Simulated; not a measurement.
# Density of states and valence spectrum of 1T-MoS₂ bilayer

1T-MoS₂ bilayer; a = 3.051 Å in the plane. Computed with LDA (a plane-wave cutoff of 420 eV and 12 × 12 × 1 k-points). Each shell's density of states is weighted with its atomic cross section and its angular factor (unpolarised light, analyser at 90°) and broadened (Gaussian of 0.45 eV, Lorentzian of 0.1 eV growing by 0.05 eV per eV of depth). Atoms further below the surface count less.

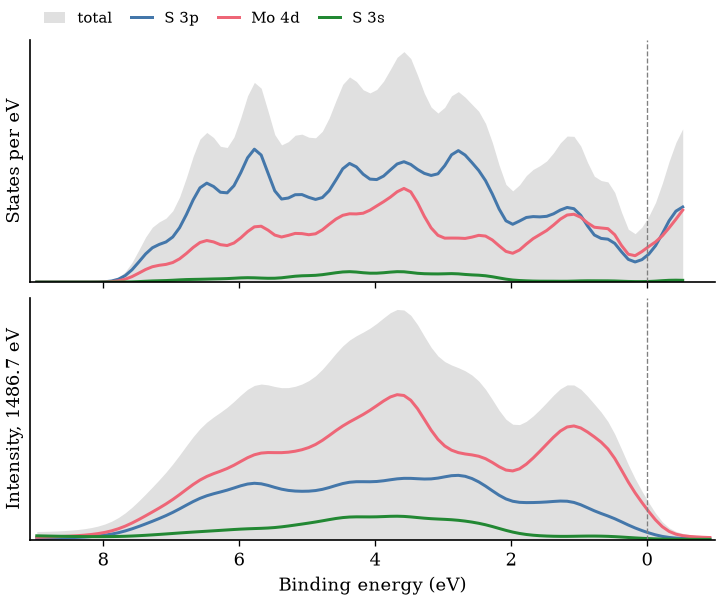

Of the filled states in the plot 59 % are S 3p, but they give 31 % of the intensity that these states yield at 1486.7 eV, since their cross section per electron is small. In the plot the spectrum peaks at 1.2 eV (Mo 4d, 72 %) and 3.7 eV (Mo 4d, 63 %). Another strong line lies outside the plot: S 3s at 13.3 eV.

Measured spectra hold satellites and a background too, and their peaks are shifted by self-energy effects. This form is metastable: the sheets' stable form is the 1H one, and the 1T form distorts in a doubled cell.

Measured cost: 6.5 s on 8 threads of Arm Neoverse N1, shared host (SCF, states at listed k-points, fields at the nuclei and DOS, LDA, MoS2, 6 atoms, k-mesh 12×12×1, cutoff 420 eV).
